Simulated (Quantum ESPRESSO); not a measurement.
# The crystal structure of MgIn₂S₄

MgIn₂S₄ in the cubic space group Fd3̄m, with a = 10.734 Å. The picture shows the structure after relaxing cell and atoms with PBEsol in Quantum ESPRESSO.

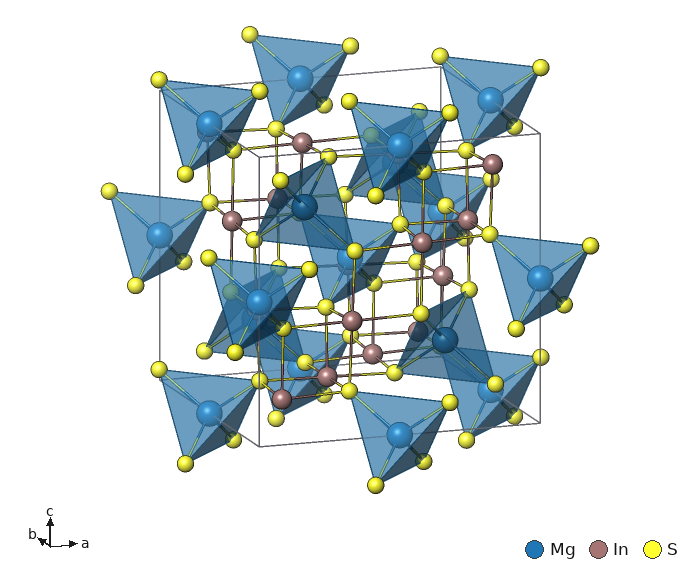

The Mg atoms sit inside the shaded polyhedra. The frame is the conventional cell. Atoms beyond the cell are drawn where they complete the neighbours of those inside.

Around each Mg lie four S, at the corners of a regular tetrahedron, 2.46 Å away. Around each In lie six S, at the corners of an octahedron, 2.61 Å away. No two MgS₄ tetrahedra have an atom in common. The InS₆ octahedra share edges with one another. Each S is bound to three In and one Mg. The bonds link all atoms into one three-dimensional net.

With 8 formula units in a cell of 1236.8 Å³ the density is 4.10 g/cm³.

Measured cost: 7.2 min on 4 MPI ranks of Arm Neoverse V2, shared host (Quantum ESPRESSO's pw.x, cell relaxation, PBEsol, MgIn2S4, 14 atoms, k-mesh 4×4×4, cutoff 612.3 eV).

[This study's Quantum ESPRESSO runs used version 7.5.]
